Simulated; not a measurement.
**Single-point calculation of Au2S**

System: Au2S (6 atoms in the cell).
Method: DFT PBEsol, scalar-relativistic, plane waves, PAW, no spin polarisation.

The structure was made by swapping elements on the sites of another compound; it need not be a known phase. It belongs to a series of runs on one base structure; here: band edges sought over the zone.

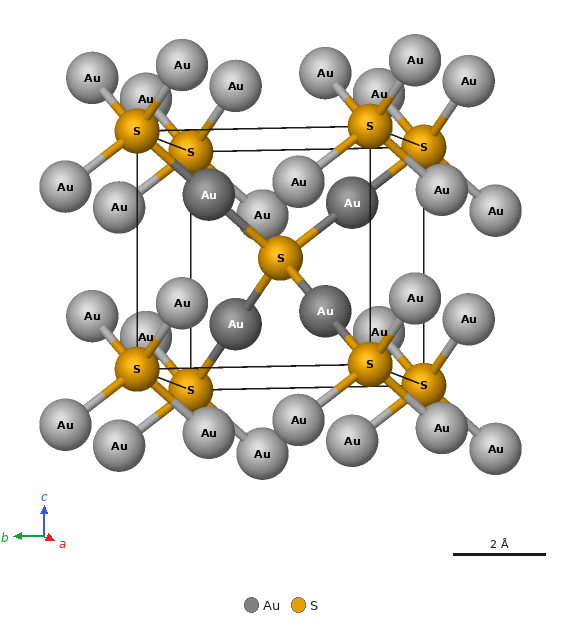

The structure as given in the input (ball-and-stick view of the cell of the calculation, seen at an oblique angle; neighbours outside the cell are drawn fainter).

The input:
```yaml
crystal:
  lattice:
    - [5.2364350915, 0.0, 0.0]
    - [0.0, 5.2364350915, 0.0]
    - [0.0, 0.0, 5.2364350915]
  atoms:
    - { symbol: Au, position: [0.25, 0.25, 0.25] }
    - { symbol: Au, position: [0.25, 0.75, 0.75] }
    - { symbol: Au, position: [0.75, 0.75, 0.25] }
    - { symbol: Au, position: [0.75, 0.25, 0.75] }
    - { symbol: S, position: [0.0, 0.0, 0.0] }
    - { symbol: S, position: [0.5, 0.5, 0.5] }
basis:
  ecutwfc: 420
kpoints:
  mp_grid: { grid: [6, 6, 6] }
  band_path: { path: [VBM, CBM], npoints: 2 }
hamiltonian:
  xc: pbesol
scf:
  occupations: { method: gaussian, width: 0.02 }
output:
  forces: true
  stress: true
  eigenvalues: true
checkpoint:
  read: start.run
  write: ck
  compress: false
  write_wavefunctions: false
  write_every: 100000
```

Launched with:
```bash
dft run input.yaml --threads 1 --pin off --max-ram 2560MiB --backend cpu --events-out ev --progress --plain --runs-dir out
```

The program's output:
```
Engine: dft, aarch64-unknown-linux-gnu
Pseudopotentials: kind: paw
Pseudopotential: Au, paw, valence charge 19, recommended cutoff 420 eV (normal), Au.paw
Pseudopotential: S, paw, valence charge 6, recommended cutoff 420 eV (normal), S.paw
Functional definition: PBEsol
  exchange = pbesol_x
  correlation = pbesol_c
Crystal: 6 atoms, lattice volume = 143.584 Å³
Basis set: ecut = 420 eV, 2801 PW (Γ), exchange–correlation on 72×72×72 points (8 copies of the dense FFT grid, shifted against one another)
Bands: 53, of which v1, the nominal top of the filled ones, is band 44 counted from 1 (43 counted from 0)
Symmetry: 48 space group operations
Space group: Pn-3m (ITA 224), of the structure as read, at distance tolerance 5.2e-5 Å
k-points: 20 of 216
Non-local potential: Au, projectors of the file, l = 0: 3, l = 1: 2, l = 2: 2, l = 3: 1
Non-local potential: S, projectors of the file, l = 0: 2, l = 1: 2, l = 2: 2
PAW form: soft (Blöchl's): semilocal exchange-correlation on the pseudo side does not see the compensation charge
PAW frozen core: Au, regenerated for the run's functional, and the local potential with it (the file was generated under x = pbe(κ = 0.804, μ = 0.2195149727645171), c = pbe(β = 0.06672455060314922))
PAW frozen core: S, regenerated for the run's functional, and the local potential with it (the file was generated under x = pbe(κ = 0.804, μ = 0.2195149727645171), c = pbe(β = 0.06672455060314922))
PAW one-centre angular grid: Au, 590 points (default); XC on 64 Gauss nodes
PAW one-centre angular grid: S, 110 points (default); XC on 64 Gauss nodes
Initial density: read from a saved state, or passed on in memory by an earlier SCF of this step, an earlier step, the calling program or the single point that the run made first
Initial wavefunctions: pseudopotential atomic-orbital guess
Functional: x = pbesol(κ = 0.804, μ = 0.12345679012345678), c = pbesol(β = 0.046)
iter 1 solved again at ethr=1.88e-7 eV; its pass at ethr=3.10e-3 eV (dr2=1.66e-4 eV) is discarded
SCF iter   1: F=—  HF=-53798.140668 eV  |F-HF|=—  |Δ(HF+E_count)|=         —  Δρ=5.96e-7  dr2=5.61e-10  ethr=1.88e-7  ⟨swp⟩=3.0  Hψ=7015  notcnv=0
eigensolver tolerance schedule: the retry pair's looser diagonalisation over-reported the residual by 295451.84 of it (diagonalisation noise at an unbounded share of the residual, at the tolerance the schedule requests for it); recorded, not acted on — ethr = c·dr2/N_el stays at c = 1.0e-1
preconditioner: auto → Resta (q_TF=auto, 2.515 Å⁻¹)  ε∞=7.7  [insulator: Δε(μ)=1.911 eV  Ē_g=8.960 eV  σ=0.020 eV  W_gap=1.00  n_scr=32 (ndim 8)  ℏωp=23.2 eV  f_vac=0.032  D(μ)=0.00/eV (n_scr^D=0)  ε∞_Penn≈7.7]
SCF iter   2: F=—  HF=-53798.140674 eV  |F-HF|=—  |Δ(HF+E_count)|=   6.18e-6  Δρ=3.25e-7  dr2=2.20e-10  ethr=1.00e-12  ⟨swp⟩=7.5  Hψ=4162  notcnv=0
SCF iter   3: F=-53798.140674 eV  HF=-53798.140674 eV  |F-HF|=1.46e-11  |Δ(HF+E_count)|=  3.64e-11  Δρ=2.21e-7  dr2=1.05e-10  ethr=1.00e-12  ⟨swp⟩=1.0  Hψ=2200  notcnv=0
SCF 1 converged in 3 iterations: F = -53798.140674 eV  dr2 = 1.05e-10
  greatest PAW one-centre occupation: 1.001 electrons in one spin orbital (limit 2), on the Au atom at site 2 (counted from 0), in its partial waves of l = 0
NSCF: frozen V_eff on 20 k-points
NSCF: frozen V_eff on 20 k-points
NSCF: frozen V_eff on 20 k-points
NSCF: frozen V_eff on 14 k-points
NSCF: frozen V_eff on 11 k-points
NSCF: frozen V_eff on 3 k-points
NSCF: frozen V_eff on 3 k-points
NSCF: frozen V_eff on 3 k-points
NSCF: frozen V_eff on 3 k-points
NSCF: frozen V_eff on 3 k-points
SCF converged after 3 iterations
Free energy (F): -53798.140674 eV
Harris-Foulkes:  -53798.140674 eV  (|F-HF|=1.46e-11)
Internal energy: -53798.140674 eV  (E = F + TS)
E sigma→0 (E₀):  -53798.140674 eV
Fermi energy:    10.111712 eV
--- Per-component energies (eV) ---
  E_band       = -1567.841407
  E_kinetic    = 2638.042423
  E_local      = -10781.880849  (includes V_loc(G=0)·N_el)
  E_nonlocal   = 364.349764
  E_hartree    = 4474.898578
  E_xc         = -1096.427840
  E_vxc        = -1270.104134  (∫ρ·V_xc dr)
  E_paw        = -39432.529875  (= ΣΔE_a)
  E_vpaw       = -1468.051346  (= ΣTr[D̂ρ^β])
  E_aug_tail   = 0.005560  (compensation charges beyond the density's cutoff)
  E_ewald      = -9965.960251
  E_core_change = 1.361815  (= ΣΔE_core)
  E_smearing   = -0.000000  (= −TS)
  E_closure    = -0.000000  (closes the sum)
  Σ components = -53798.140674   (vs F -53798.140674, Δ=0.00e0)
--- Forces (eV/Å), atoms counted from 1 ---
  atom   1  Au     0.00000000    -0.00000000    -0.00000000
  atom   2  Au     0.00000000    -0.00000000    -0.00000000
  atom   3  Au     0.00000000    -0.00000000    -0.00000000
  atom   4  Au     0.00000000     0.00000000     0.00000000
  atom   5  S      0.00000000     0.00000000     0.00000000
  atom   6  S      0.00000000     0.00000000    -0.00000000
  max |Σ_I F_I| component: 6.94e-18 eV/Å
--- Stress (GPa, compression-positive) ---
        0.005962       0.000000       0.000000
       -0.000000       0.005962       0.000000
        0.000000       0.000000       0.005962
  P = ⅓ Tr σ = 0.0060 GPa (0.060 kbar)
--- Band table (eV; the first three rows and the last of 20) ---
  k-point 0: bands = ["-95.0200", "-95.0198", "-95.0198", "-95.0198", "-46.8146", "-46.8052", "-46.8052", "-46.8052", "-46.2510", "-46.2510", "-46.2466", "-46.2466", "-46.2466", "-46.2449", "-46.2449", "-46.2449", "-5.1374", "-3.6575", "2.2418", "2.2418", "2.2418", "5.3499", "5.6321", "5.6321", "5.6609", "5.6609", "5.6609", "6.2324", "6.2324", "6.2324", "6.7812", "6.7812", "6.8185", "6.8185", "6.8185", "6.8916", "6.8916", "6.8916", "7.4868", "7.4868", "7.4868", "9.1562", "9.1562", "9.1562", "11.0672", "11.0672", "11.3800", "15.6246", "15.6246", "15.6246", "16.7110", "16.7110", "16.7110"]
  k-point 1: bands = ["-95.0200", "-95.0198", "-95.0198", "-95.0198", "-46.8140", "-46.8059", "-46.8052", "-46.8052", "-46.2507", "-46.2506", "-46.2469", "-46.2465", "-46.2465", "-46.2454", "-46.2450", "-46.2450", "-5.0576", "-3.7860", "2.3158", "2.3158", "2.4486", "5.1806", "5.1806", "5.2752", "5.4743", "5.6942", "5.7185", "6.2990", "6.3545", "6.3545", "6.7314", "6.7792", "6.8093", "6.8480", "6.8784", "6.8784", "7.2802", "7.2802", "7.3755", "7.4579", "7.4579", "8.4623", "9.1031", "9.1031", "11.4031", "11.6754", "12.0163", "14.9313", "14.9313", "15.3276", "16.0464", "16.8181", "16.8181"]
  k-point 2: bands = ["-95.0200", "-95.0199", "-95.0198", "-95.0198", "-46.8123", "-46.8076", "-46.8052", "-46.8052", "-46.2499", "-46.2495", "-46.2477", "-46.2465", "-46.2463", "-46.2463", "-46.2452", "-46.2452", "-4.8297", "-4.1062", "2.4945", "2.4945", "3.0008", "4.5726", "4.5783", "4.5783", "5.7363", "5.8593", "5.8756", "6.3970", "6.4499", "6.4499", "6.4797", "6.7322", "6.7520", "6.8898", "6.9021", "6.9021", "7.1783", "7.3626", "7.3626", "7.5118", "8.0206", "8.0206", "8.9504", "8.9504", "12.2651", "12.4388", "13.6508", "14.1443", "14.1443", "14.6186", "14.7626", "16.2577", "16.2577"]
  k-point 19: bands = ["-95.0199", "-95.0198", "-95.0198", "-95.0198", "-46.8149", "-46.8052", "-46.8052", "-46.8052", "-46.2506", "-46.2506", "-46.2506", "-46.2452", "-46.2452", "-46.2448", "-46.2448", "-46.2448", "-5.0137", "-3.7260", "2.2984", "2.2984", "2.2984", "5.6010", "5.6010", "5.6010", "5.7475", "5.7475", "5.7475", "5.7939", "5.7939", "6.5873", "6.5873", "6.5873", "6.6000", "6.6000", "6.6000", "6.9774", "6.9774", "6.9774", "7.4236", "7.4236", "8.1896", "8.4524", "8.4524", "8.4524", "12.6291", "12.6291", "12.6291", "14.3602", "14.8407", "14.8407", "14.8407", "16.1936", "16.9654"]
```

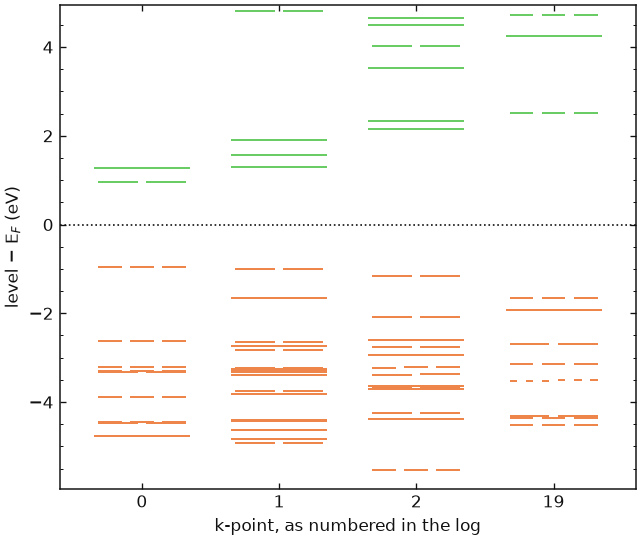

Kohn–Sham levels near the Fermi level (dotted) at the few k-points that the log prints; levels within 0.02 eV of each other stand side by side. Among these points the highest filled and lowest empty levels are 1.91 eV apart, which is the gap on the mesh.

Summary:

```tsv
quantity	value
outcome	converged
space group (tolerance 0.01 Å)	Pn-3m (224)
electrons treated	88
free energy	−53798.1407 eV
Fermi energy	10.112 eV
gap on the k-point mesh	1.91 eV
gap on the band path	1.91 eV
pressure	0.01 GPa
largest force (length of the vector)	under 0.001 eV/Å
hardware	1 thread of Arm Neoverse V1, 24 GiB of memory available, shared host
wall time	23 s
peak memory	0.41 GiB
```

Spin–orbit coupling is left out, which matters for Au.
